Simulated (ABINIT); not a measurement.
Related calculations, starting from SnS2 (I-42d).

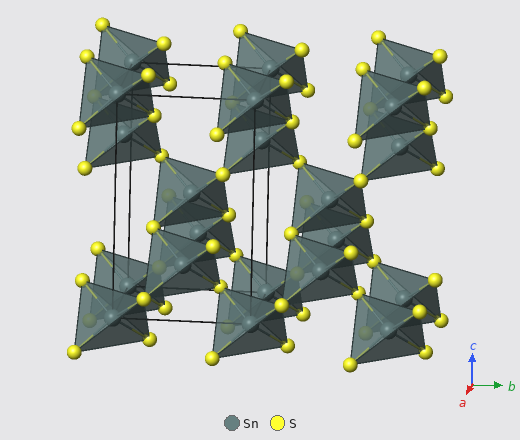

The structure (tin teal, sulfur yellow). 1×2×1 conventional cells are drawn. Some periodic images of atoms are drawn too.

The structure is tetragonal, space group I-42d (No. 122). Conventional cell: a = 5.926 Å, b = 5.926 Å, c = 9.822 Å, α = 90.00°, β = 90.00°, γ = 90.00°. Nearest to Sn lie 4 S at 2.41 Å. Nearest to S lie 2 Sn at 2.41 Å. Farther neighbours and most contacts between anions are not listed.

```xyz
6
Lattice="-2.9632 2.9632 4.9111 2.9632 -2.9632 4.9111 2.9632 2.9632 -4.9111" Properties=species:S:1:pos:R:3 pbc="T T T"
Sn    0.0000    2.9632    2.4556
Sn    0.0000    0.0000    0.0000
S     1.5128    1.4816    6.1389
S     4.4449    1.4504   -1.2278
S     1.4504    1.4816    1.2278
S    -1.4816    1.5128    3.6833
```

The cell and positions are those that the Materials Project relaxed with its own functionals (PBE, PBE+U or r2SCAN), kept fixed. This is not the form that SnS2 usually takes at ambient conditions.

G0W0 on PBEsol (2×2×2 mesh, Godby-Needs plasmon pole), bands and screening cutoff raised together. Program: ABINIT 10.8.3.

```csv
run,1000 / bands,G0W0 gap (eV)
"459 bands, screening to 157 eV",2.179,3.094
"320 bands, screening to 120.8 eV",3.125,3.084
"156 bands, screening to 68.6 eV",6.41,3.057
"111 bands, screening to 50.3 eV",9.009,3.068
```

Q: Fit the values against 1000 / bands by a straight line and predict the withheld run, 220 bands, screening to 90.6 eV (1000 / bands = 4.545). How good is the prediction?

Least squares: the means are x = 5.181 and y = 3.076 eV; Σ(x − x̄)(y − ȳ) = -0.1245 and Σ(x − x̄)² = 29.41, so the slope is -0.004233.

G0W0: 3.098 −0.00423 x eV, with an r.m.s. residual of 0.008 eV. It predicts 3.078 eV; the run gave 3.076 eV, a miss of −0.002 eV, 5 % of the range of the series. The prediction is good.

With all rows in place the slope between neighbours lies between -0.01057 and +0.004233, so the series is no line and its intercept is not to be trusted.

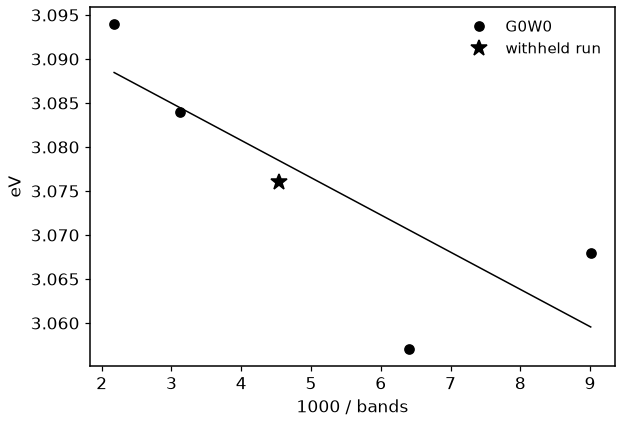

The fit and the withheld run.

Limits: not at the basis limit; no spin-orbit coupling; coarse k mesh.

Wall times in the study that this comes from, which may hold more runs than are used here (ABINIT, PBEsol, SnS2, 6 atoms, cutoff 38 Ha), all on 4 MPI ranks of Arm Neoverse V1, shared host:

| run | k-mesh | bands | screening cutoff | frequencies | wall time |
| --- | --- | --- | --- | --- | --- |
| SCF | 4×4×4 | – | – | – | 2.3 min |
| states at fixed density | 2×2×2 | 715 | – | – | 20 min |
| screening | 2×2×2 | 111 | 1.9 Ha | plasmon pole | 2.3 min |
| G0W0 self-energy | 2×2×2 | 111 | 1.9 Ha | plasmon pole | 61 s |
| screening | 2×2×2 | 156 | 2.5 Ha | plasmon pole | 3 min |
| G0W0 self-energy | 2×2×2 | 156 | 2.5 Ha | plasmon pole | 77 s |
| screening | 2×2×2 | 220 | 3.3 Ha | plasmon pole | 4.7 min |
| G0W0 self-energy | 2×2×2 | 220 | 3.3 Ha | plasmon pole | 89 s |
| screening | 2×2×2 | 320 | 4.4 Ha | plasmon pole | 8 min |
| G0W0 self-energy | 2×2×2 | 320 | 4.4 Ha | plasmon pole | 2.6 min |
| screening | 2×2×2 | 459 | 5.8 Ha | plasmon pole | 13 min |
| G0W0 self-energy | 2×2×2 | 459 | 5.8 Ha | plasmon pole | 5.7 min |

Each time is that of one step. Some steps read the files of earlier runs, which need not all be listed here.

[Paths, hosts, dates, memory and timing lines, banners, echoed tables and standing remarks are left out of the program output.]

[Logs are printed without paths, hosts, clocks, repeated set-up lines and the standing remarks that a program may print on its own settings, such as how far it seeks lower states.]

[Runs of the session that timed out or met a known fault of the program may be left out.]

[Hosts, paths, dates, database ids (printed as entryN), source tags and the programs' standing remarks are cut or masked in the printed files.]

[G0W0 gaps are taken among the corrected bands and points alone; a level outside them can change the order at an edge.]

[Where the unnamed code stands beside ABINIT at settings called matched, ABINIT's density can come from a denser mesh and the files from another edition; pairs whose starting gaps differed by over 0.03 eV were left out, so agreement reads better than it is.]
